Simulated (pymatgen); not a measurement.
# Site occupancy in a powder pattern: S for Te in TlInTe₂

TlInTe₂ (space group I4/mcm, No. 140); a = 8.478 Å and c = 7.186 Å. Kinematic patterns for neutrons of 1.622 Å, with 40 % of the Te atoms replaced at random by S. Each pattern is scaled to its strongest line.

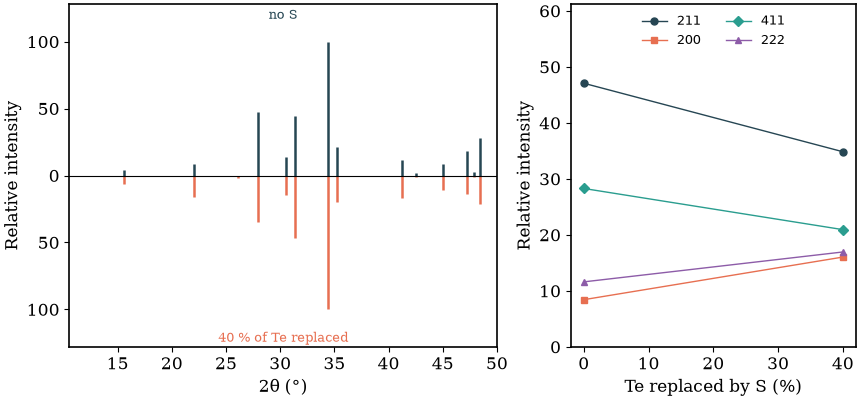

(211) at 27.99° changes most, from 47 % of the strongest line to 35 %. The cell was kept fixed, so the lines stay where they are; in a real solid solution the lattice constants would change too and shift them.

Unless a measurement is named, the values are calculated.

What the underlying runs cost (pymatgen, neutron powder pattern, TlInTe2): 2 runs, 1.5 to 1.6 s each, on 1 thread of Arm Neoverse V1, shared host.
